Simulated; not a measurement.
# One crystal, many levels of theory: WS2 (layers cut from the bulk crystal)

Wanted: a ladder of band gaps for WS2 (layers cut from the bulk crystal), cheapest first.

Program: an electronic-structure code. Level of theory: density functionals, hybrids and G0W0, plane waves, PAW. Results are calculated unless marked as measured.

### 1. Set-up

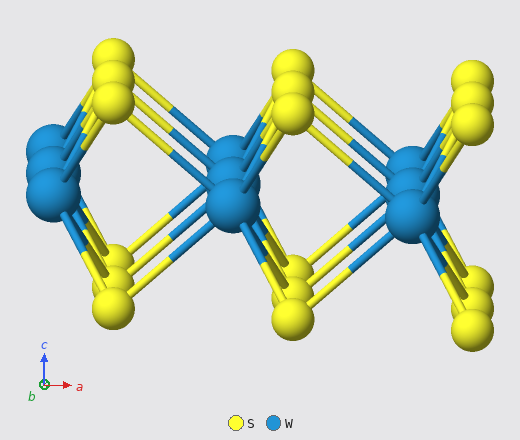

The cell as given, nearly edge on (sulfur yellow, tungsten blue). 3×3×1 cells are drawn.

The cell holds 3 atoms: 2 S and 1 W. Cell: a = 3.160 Å, b = 3.160 Å, c = 29.500 Å, α = 90.0°, β = 90.0°, γ = 120.0°. It derives from WS2. Vacuum lies along c.

Structure file:

```cif
data_structure
_symmetry_space_group_name_H-M 'P 1'
_symmetry_Int_Tables_number 1
_cell_length_a 3.1597
_cell_length_b 3.1597
_cell_length_c 29.5000
_cell_angle_alpha 90.000
_cell_angle_beta 90.000
_cell_angle_gamma 120.000
_cell_volume 255.06
loop_
_atom_site_label
_atom_site_type_symbol
_atom_site_fract_x
_atom_site_fract_y
_atom_site_fract_z
_atom_site_occupancy
S1 S 0.66667 0.33333 0.44657 1
W2 W 0.33333 0.66667 0.50000 1
S3 S 0.66667 0.33333 0.55343 1
```

The structure was relaxed with PBE-D3(BJ). The runs that relaxed it are not among those shown. Spin-orbit coupling is left out unless a step names it. The Coulomb interaction is cut off across the vacuum.

### 2. PBE on the 9×9×1 mesh

Levels along a band path, at the cheap level, show where the edges lie and whether the meshes to come will hold them.

This step: DFT, PBE, plane waves, PAW; PAW set soft_1.

File input.yaml:

```yaml
crystal:
  lattice:
    - [3.1596916238, 0.0, 0.0]
    - [-1.5798458119, 2.7363732143, 0.0]
    - [0.0, 0.0, 29.5]
  atoms:
    - { symbol: S, position: [0.6666666667, 0.3333333333, 0.4465721937] }
    - { symbol: W, position: [0.3333333333, 0.6666666667, 0.5] }
    - { symbol: S, position: [0.6666666667, 0.3333333333, 0.5534278063] }
  periodic: [true, true, false]
kpoints:
  mp_grid: { grid: [9, 9, 1] }
  band_path:
    path:
      - [0, 0, 0]
      - [0.5, 0, 0]
      - [0.3333333333333, 0.3333333333333, 0]
      - [0, 0, 0]
    npoints: 10
hamiltonian:
  xc: pbe
  pseudopotentials: { kind: paw, paw: { folder: soft_1 } }
scf:
  occupations: { method: fermi_dirac, width: 0.02 }
  n_extra_bands: 5
output:
  eigenvalues: true
  write_density: true
  write_potential: true
  elf: true
  volumetric_format: npy
```

Run with:

```
$ dft run input.yaml --threads 2 --pin off --max-ram 73728MiB --backend cuda --events-out ev --progress --plain --runs-dir out --devices 1 --max-vram 13GiB
```

Numbers of over 12 decimals in the logs are rounded to 6 here.

The log of the run:

```text
scf.n_extra_bands = 5 over 13 filled bands (N_el = 26.0): the run solves 18 bands
GPUs: using 1 of 1 available (devices: 1).
Engine: dft, x86_64-unknown-linux-gnu
Pseudopotentials: kind: paw
Pseudopotential: S, paw, valence charge 6, recommended cutoff 420 eV (normal), soft_1/S.paw
Pseudopotential: W, paw, valence charge 14, recommended cutoff 420 eV (normal), soft_1/W.paw
Functional definition: PBE
  parameter kappa = 0.804
  parameter beta = 0.066725
  exchange = pbe_x(kappa = kappa, mu = beta*pi^2/3)
  correlation = pbe_c(beta = beta)
device memory: the entry about to start is reckoned to put 1.6 GiB on a device that reports 71.2 GiB free (of which the cap on the GPU budget leaves the run 13.0 GiB)
GPU FFT provider: cuFFT
GPU libraries: cuBLAS 13.8.2, cuFFT 12.4.0, cuSOLVER 12.3.4
Crystal: 3 atoms, lattice volume = 255.060 Å³
Basis set: ecut = 420 eV, 4935 PW (Γ)
Bands: 18, of which v1, the nominal top of the filled ones, is band 13 counted from 1 (12 counted from 0)
Symmetry: 12 space group operations
Space group: P-6m2 (ITA 187), of the structure as read, at distance tolerance 6.3e-5 Å
k-points: 12 of 81 (time reversal used)
Non-local potential: S, projectors of the file, l = 0: 2, l = 1: 2, l = 2: 1
Non-local potential: W, projectors of the file, l = 0: 3, l = 1: 2, l = 2: 2, l = 3: 1
PAW form: soft (Blöchl's): semilocal exchange-correlation on the pseudo side does not see the compensation charge
PAW one-centre angular grid: S, 110 points (default); XC on 64 Gauss nodes
PAW one-centre angular grid: W, 590 points (default); XC on 64 Gauss nodes
Initial density: superposition of atomic densities (neutral atoms: chi_scale 0, normalization atom)
Initial wavefunctions: pseudopotential atomic-orbital guess
GPU buffer pool allocated for 115200 grid points (all kernels)
GPU transforms: local potential and band sums: pruned to the plane-wave sphere, on 24×24×200
Functional: x = pbe(κ = 0.804, μ = 0.219515), c = pbe(β = 0.066725)
SCF iter   1: F=—  HF=-12192.943647 eV  |F-HF|=—  |Δ(HF+E_count)|=         —  Δρ=2.16e-2  dr2=1.36e0  ethr=3.10e-3  ⟨swp⟩=19.8  Hψ=2609  notcnv=0
preconditioner: auto → none  [insulator: Δε(μ)=1.923 eV  Ē_g=9.702 eV  σ=0.020 eV  W_gap=1.00  n_scr=16 (ndim 8)  ℏωp=9.9 eV  f_vac=0.756  D(μ)=0.00/eV (n_scr^D=0)  ε∞_Penn≈2.0]
SCF iter   2: F=—  HF=-12192.563585 eV  |F-HF|=—  |Δ(HF+E_count)|=   3.80e-1  Δρ=9.20e-3  dr2=2.28e-1  ethr=3.10e-3  ⟨swp⟩=4.5  Hψ=653  notcnv=0  defer=12
SCF iter   3: F=—  HF=-12192.589959 eV  |F-HF|=—  |Δ(HF+E_count)|=   2.64e-2  Δρ=7.48e-3  dr2=4.08e-1  ethr=8.76e-4  ⟨swp⟩=4.3  Hψ=519  notcnv=0  defer=12
SCF iter   4: F=—  HF=-12192.526316 eV  |F-HF|=—  |Δ(HF+E_count)|=   6.36e-2  Δρ=3.42e-3  dr2=2.04e-2  ethr=8.76e-4  ⟨swp⟩=3.5  Hψ=446  notcnv=0  defer=12
SCF iter   5: F=—  HF=-12192.526101 eV  |F-HF|=—  |Δ(HF+E_count)|=   2.16e-4  Δρ=6.35e-4  dr2=1.94e-3  ethr=7.86e-5  ⟨swp⟩=3.5  Hψ=455  notcnv=0  defer=12
SCF iter   6: F=—  HF=-12192.525891 eV  |F-HF|=—  |Δ(HF+E_count)|=   2.09e-4  Δρ=2.47e-4  dr2=1.10e-4  ethr=7.45e-6  ⟨swp⟩=2.8  Hψ=395  notcnv=0  defer=12
SCF iter   7: F=—  HF=-12192.525845 eV  |F-HF|=—  |Δ(HF+E_count)|=   4.61e-5  Δρ=7.07e-5  dr2=3.07e-5  ethr=4.23e-7  ⟨swp⟩=3.8  Hψ=500  notcnv=0  defer=12
SCF iter   8: F=—  HF=-12192.525971 eV  |F-HF|=—  |Δ(HF+E_count)|=   1.25e-4  Δρ=2.18e-5  dr2=2.99e-6  ethr=1.18e-7  ⟨swp⟩=3.1  Hψ=372  notcnv=0  defer=12
SCF iter   9: F=-12192.525970 eV  HF=-12192.525970 eV  |F-HF|=7.61e-8  |Δ(HF+E_count)|=   5.26e-7  Δρ=4.85e-6  dr2=9.02e-8  ethr=3.85e-10  ⟨swp⟩=16.2  Hψ=1482  notcnv=0
SCF 1 converged in 9 iterations: F = -12192.525970 eV  dr2 = 9.02e-8
[...]
device memory: the entry about to start is reckoned to put 1.6 GiB on a device that reports 65.4 GiB free (of which the cap on the GPU budget leaves the run 13.0 GiB)
NSCF: frozen V_eff on 31 k-points, pencils in batches of 32, up to order 80
WARN: The output density's exchange-correlation potential varies sharply where the density is thin. Do not read a vacuum level from v_tot or v_xc, or from such a field of the output density. On a cell that repeats whose density bears no net charge and no dipole along the vacuum's axis use v_es (v_loc + v_h of the components); under efield.dipole_correction with no amplitude use v_es + v_field, which holds any externa [...]
SCF converged after 9 iterations
Free energy (F): -12192.525970 eV
Harris-Foulkes:  -12192.525970 eV  (|F-HF|=7.61e-8)
Internal energy: -12192.525970 eV  (E = F + TS)
E sigma→0 (E₀):  -12192.525970 eV
Fermi energy:    -4.725506 eV
--- Per-component energies (eV) ---
  E_band       = -622.091715
  E_kinetic    = 634.159860
  E_local      = -43532.024067  (includes V_loc(G=0)·N_el)
  E_nonlocal   = 43.788459
  E_hartree    = 21405.270715
  E_xc         = -445.877981
  E_vxc        = -397.318762  (∫ρ·V_xc dr)
  E_paw        = -9794.686430  (= ΣΔE_a)
  E_vpaw       = -181.245435  (= ΣTr[D̂ρ^β])
  E_aug_tail   = 0.000155  (compensation charges beyond the density's cutoff)
  E_ewald      = 19496.843319
  E_smearing   = -0.000000  (= −TS)
  E_closure    = -0.000000  (closes the sum)
  Σ components = -12192.525970   (vs F -12192.525970, Δ=0.00e0)
--- Band table (eV; the first three rows and the last of 12) ---
  k-point 0: bands = [... 9 lower, -7.8798, -7.2534, -7.2534, -5.8176, -2.7463, -2.7463, -2.6148, -2.6148, ... 1 higher]
  k-point 1: bands = [... 9 lower, -8.2987, -7.5651, -7.0600, -5.9176, -3.0750, -2.8804, -2.7884, -2.3824, ... 1 higher]
  k-point 2: bands = [... 9 lower, -8.1894, -7.7856, -7.2773, -6.4191, -3.4318, -3.0670, -2.6310, -1.6886, ... 1 higher]
  k-point 11: bands = [... 9 lower, -9.5819, -8.9741, -8.1157, -5.6854, -3.7656, -2.3916, -1.6130, -0.0453, ... 1 higher]
```

Run time: 11 s. Hardware: 1 × NVIDIA H100 80GB HBM3 (shared by 6 runs) with 2 threads of AMD EPYC 7R13 (Zen 3), shared host; peak memory 0.96 GiB; 3.1 s of CPU time.

The column dr2 measures how far the density is from self-consistency, as an energy; F and HF (Harris–Foulkes) agree once it is small.

Numbers from this step:

* filled bands: 13
* gap: 1.920 eV
* valence top at: K
* conduction bottom at: K
* least direct gap: 1.920 eV
* cell height: 29.5 Å
* thickness between outer atoms: 3.152 Å
* ionisation potential (top face): 5.685 eV
* electron affinity (top face): 3.766 eV

The gap is direct, at (0.333, 0.333, 0.000).

### 3. PBE+SOC on the 9×9×1 mesh

Spin-orbit coupling can split or shift the edges; a non-collinear run measures by how much.

This step: DFT, PBE with spin-orbit coupling, plane waves, PAW; PAW set soft_1.

File input.yaml:

```yaml
crystal:
  lattice:
    - [3.1596916238, 0.0, 0.0]
    - [-1.5798458119, 2.7363732143, 0.0]
    - [0.0, 0.0, 29.5]
  atoms:
    - { symbol: S, position: [0.6666666667, 0.3333333333, 0.4465721937] }
    - { symbol: W, position: [0.3333333333, 0.6666666667, 0.5] }
    - { symbol: S, position: [0.6666666667, 0.3333333333, 0.5534278063] }
  periodic: [true, true, false]
kpoints:
  mp_grid: { grid: [9, 9, 1] }
  band_path:
    path: [[0.0, 0.0, 0.0], [0.5, 0.0, 0.0], [0.3333333333, 0.3333333333, 0.0]]
    npoints: 1
hamiltonian:
  xc: pbe
  pseudopotentials: { kind: paw_fr, paw: { folder: soft_1 } }
scf:
  occupations: { method: fixed }
  n_extra_bands: 10
magnetization:
  noncollinear: true
  spin_orbit: true
output:
  eigenvalues: true
```

The log of the run:

```text
[...]
GPUs: using 1 of 1 available (devices: 1).
[...]
non-collinear run that drives no moment, with spin-orbit: no starting moment large enough to seed its density (crystal.atoms[].spin), no starting occupations that ask for one, no magnetisation constraint and no magnetic field, so the semilocal B_xc is pinned to zero
[...]
GPU FFT provider: cuFFT
GPU libraries: cuBLAS 13.8.2, cuFFT 12.4.0, cuSOLVER 12.3.4
Crystal: 3 atoms, lattice volume = 255.060 Å³
Basis set: ecut = 420 eV, 4935 PW (Γ)
Bands: 36, of which v1, the nominal top of the filled ones, is band 26 counted from 1 (25 counted from 0)
Symmetry: 12 space group operations + 12 with time reversal
[...]
k-points: 12 of 81 (time reversal used)
Projection manifold: j_resolved (fully-relativistic pseudo-atomic orbitals)
[...]
GPU buffer pool allocated for 115200 grid points (all kernels)
[...]
NSCF: frozen V_eff on 3 k-points
SCF converged after 9 iterations
Magnetization: |M| = 0.0000 μB,  M = (+0.0000, +0.0000, +0.0000) μB
Absolute magnetization: 0.0000 μB (∫|m|)
  site 0: m = (+0.0000, +0.0000, +0.0000) μB, |m| = 0.0000 μB  (R = 0.99 Å)
  site 1: m = (+0.0000, +0.0000, +0.0000) μB, |m| = 0.0000 μB  (R = 0.99 Å)
  site 2: m = (+0.0000, +0.0000, +0.0000) μB, |m| = 0.0000 μB  (R = 0.99 Å)
Free energy (F): -12217.151001 eV
[...]
Internal energy: -12217.151001 eV  (E = F + TS)
E sigma→0 (E₀):  -12217.151001 eV
Fermi energy:    -5.466420 eV
[...]
--- Band table (eV; the first three rows and the last of 12) ---
  k-point 0: bands = [... 22 lower, -7.1426, -7.1426, -5.7850, -5.7850, -2.8240, -2.8240, -2.7970, -2.7970, ... 6 higher]
  k-point 1: bands = [... 22 lower, -7.0586, -7.0586, -5.8921, -5.8921, -3.1452, -3.1452, -2.8426, -2.8426, ... 6 higher]
  k-point 2: bands = [... 22 lower, -7.2749, -7.2749, -6.3966, -6.3966, -3.4870, -3.4870, -3.0257, -3.0257, ... 6 higher]
  k-point 11: bands = [... 22 lower, -8.1540, -8.0848, -5.8861, -5.4664, -3.8052, -3.7698, -2.4052, -2.3766, ... 6 higher]
```

Run time: 8.5 s. Hardware: 1 × NVIDIA H100 80GB HBM3 (shared by 6 runs) with 2 threads; peak memory 0.95 GiB; 7 s of CPU time.

This step gave:

```
gap                             : 1.661 eV
valence top at                  : K
conduction bottom at            : K
least direct gap                : 1.661 eV
cell height                     : 29.5 Å
thickness between outer atoms   : 3.152 Å
ionisation potential (top face) : 5.466 eV
electron affinity (top face)    : 3.805 eV
```

The gap stands −0.26 eV against PBE.

### 4. HSE06 on the 9×9×1 mesh

HSE06 mixes in a quarter of exact exchange at short range. Exchange couples all pairs of k points, which makes a full band path dear, so levels are read on the mesh and at chosen points.

This step: DFT, HSE06, plane waves, PAW; PAW set soft_1.

Changes to input.yaml since step 3:

```diff
@@ -16,10 +16,7 @@
 hamiltonian:
-  xc: pbe
-  pseudopotentials: { kind: paw_fr, paw: { folder: soft_1 } }
+  xc: hse06
+  pseudopotentials: { kind: paw, paw: { folder: soft_1 } }
 scf:
   occupations: { method: fixed }
-  n_extra_bands: 10
-magnetization:
-  noncollinear: true
-  spin_orbit: true
+  n_extra_bands: 5
 output:
```

The log of the run:

```text
[...]
GPUs: using 1 of 1 available (devices: 1).
[...]
davidson cushion auto → on  (no smearing: the cushion is to keep the highest requested band from converging to the state above it; pin scf.eigensolver.cushion to override)
[...]
GPU FFT provider: cuFFT
GPU libraries: cuBLAS 13.8.2, cuFFT 12.4.0, cuSOLVER 12.3.4
Crystal: 3 atoms, lattice volume = 255.060 Å³
Basis set: ecut = 420 eV, 4935 PW (Γ)
[...]
k-point 0: bands = [... 9 lower, -8.6681, -7.8814, -7.8814, -6.2550, -2.4196, -2.4196, -2.3202, -2.3202, ... 1 higher]
  k-point 1: bands = [... 9 lower, -9.1079, -8.2292, -7.7400, -6.3814, -2.8216, -2.5556, -2.5165, -2.0161, ... 1 higher]
  k-point 2: bands = [... 9 lower, -8.9348, -8.5429, -8.0135, -6.9514, -3.2172, -2.8251, -2.2853, -1.2414, ... 1 higher]
  k-point 11: bands = [... 9 lower, -10.5788, -9.8724, -8.9632, -6.0898, -3.6747, -2.0118, -1.2041, 0.5793, ... 1 higher]
  the weakly bound empty levels are not read free of the cell's end (exact_exchange)
[key lines of the parts left out:]
Free energy (F): -12194.497163 eV
Fermi energy:    -6.089809 eV
```

The job ended after 23 s (1 × NVIDIA H100 80GB HBM3 (shared by 6 runs) with 2 threads; peak memory 1.6 GiB).

Numbers from this step:

```
gap                             : 2.415 eV
valence top at                  : K
conduction bottom at            : K
least direct gap                : 2.415 eV
ionisation potential (top face) : 6.090 eV
electron affinity (top face)    : 3.675 eV
```

The gap stands +0.50 eV against PBE.

### 5. G0W0@PBE, 9×9×1 mesh, 339 empty bands, screening to 70 eV, PAW set soft_1 files

Now the one-shot GW correction: screening in the RPA, then the self-energy of the levels asked for. This step takes PAW set soft_1 files.

This step: G0W0 on PBE, plane waves, PAW; PAW set soft_1.

Changes to input.yaml since step 4:

```diff
@@ -12,7 +12,4 @@
   mp_grid: { grid: [9, 9, 1] }
-  band_path:
-    path: [[0.0, 0.0, 0.0], [0.5, 0.0, 0.0], [0.3333333333, 0.3333333333, 0.0]]
-    npoints: 1
 hamiltonian:
-  xc: hse06
+  xc: pbe
   pseudopotentials: { kind: paw, paw: { folder: soft_1 } }
@@ -20,4 +17,8 @@
   occupations: { method: fixed }
-  n_extra_bands: 5
-output:
-  eigenvalues: true
+  convergence: { dr2_threshold: 1.0e-10 }
+gw:
+  n_empty_bands: 339
+  ecut_chi: 70.0
+  qp_bands: [v2, c2]
+  qp_kpoints: band_edges
+  screening: { model: contour_deformation }
```

The log of the run:

```text
GPUs: using 1 of 1 available (devices: 1).
[...]
GPU FFT provider: cuFFT
GPU libraries: cuBLAS 13.8.2, cuFFT 12.4.0, cuSOLVER 12.3.4
Crystal: 3 atoms, lattice volume = 255.060 Å³
Basis set: ecut = 420 eV, 4935 PW (Γ)
Bands: 17, of which v1, the nominal top of the filled ones, is band 13 counted from 1 (12 counted from 0)
[... 1 set-up line as in the run before ...]
[...]
k-points: 12 of 81 (time reversal used)
[...]
1    15     -2.8801   -13.6185    -3.9269   -18.2931  0.7464    -2.1181    -2.1325  root
[...]
11    12     -8.1155   -19.8636     2.8254   -16.6436  0.7062    -8.5156    -8.5100  root
    11    13     -5.6851   -18.8194     0.5074   -18.1494  0.7446    -5.8481    -5.8477  root
    11    14     -3.7654   -15.8388    -3.4053   -19.9091  0.7453    -3.0910    -3.1005  root
    11    15     -2.3914   -12.1305    -4.1599   -17.0045  0.7429    -1.6627    -1.6772  root
[key lines of the parts left out:]
SCF converged after 12 iterations
Free energy (F): -12192.525970 eV
Fermi energy:    -5.685149 eV
```

Run time: 49 s. Hardware: 1 × NVIDIA H100 80GB HBM3 (shared by 6 runs) with 2 threads; peak memory 1.7 GiB; 63 s of CPU time.

Numbers from this step:

```
bands summed                                 : 352
plane waves in the screening matrix          : 329
G0W0 gap on the mesh                         : 2.747 eV
k of the valence top                         : 0.3333, 0.3333, 0
k of the conduction bottom                   : 0.3333, 0.3333, 0
starting gap on the mesh                     : 1.920 eV
least direct G0W0 gap on the computed points : 2.747 eV
```

The gap on the mesh goes from 1.92 eV to 2.75 eV, a correction of +0.83 eV. Between the two edge states, bare exchange in place of the xc potential would open the gap by 4.74 eV, and correlation takes back 3.91 eV.

### 6. Gap and cost by level

Times are wall times on 1 × NVIDIA H100 80GB HBM3 (shared by 6 runs) with 2 threads of AMD EPYC 7R13 (Zen 3), shared host, good to a factor of about two. G0W0 rows are gaps on the mesh, lowered by the amount that the mesh misses the start's edges, a rough step that assumes the same correction there, and left as they are where G0W0 moved an edge. Each GW time includes its own self-consistent start, and the row with a band path holds that path's cost.

```csv
level,mesh,"empty bands, cutoff",gap (eV),least direct gap (eV),time
PBE,9×9×1,-,1.92,1.92,11 s
PBE+SOC,9×9×1,-,1.66,1.66,8.5 s
HSE06,9×9×1,-,2.42,2.42,23 s
G0W0@PBE,9×9×1,"339, 70 eV",2.75,-,49 s
```

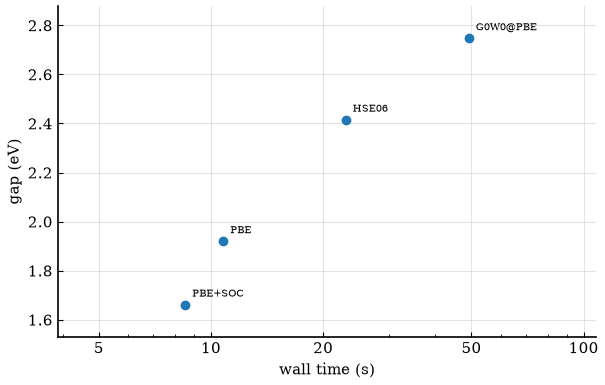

Gap against wall time for each level.

### 7. Summary of results

| Property | Result |
| --- | --- |
| PBE | 1.92 eV |
| PBE+SOC | 1.66 eV |
| HSE06 | 2.42 eV |
| G0W0@PBE | 2.75 eV (352 bands) |
| how G0W0 is read | gap on the mesh, lowered by the amount that the mesh misses the start's edges, a rough step that assumes the same correction there |
| known limits | not at the basis limit; coarse mesh for a sheet; no spin-orbit coupling |

In words: No functional comes within 0.25 eV of G0W0@PBE. Of the functionals, HSE06 lies nearest G0W0@PBE (−0.33 eV), at 0.47 times its time. Spin-orbit coupling changes the PBE gap by −0.26 eV; only rows marked SOC hold it. Bands and cutoff are finite, so the gap is not at the basis limit. The miss can reach some tenths of an eV and take either sign; the mesh is an error of its own. The mesh in the plane is coarse for a sheet; gap and any exciton binding can still move on denser ones.

[Paths, hosts, dates, memory and timing lines, banners, echoed tables and standing remarks are left out of the program output.]

[Logs are printed without paths, hosts, clocks, repeated set-up lines and the standing remarks that a program may print on its own settings, such as how far it seeks lower states.]

[Runs of the session that timed out or met a known fault of the program may be left out.]

[Cells called generated may have been cut or substituted from an entry of the Crystallography Open Database or the Materials Project.]

[Hosts, paths, dates, database ids (printed as entryN), source tags and the programs' standing remarks are cut or masked in the printed files.]
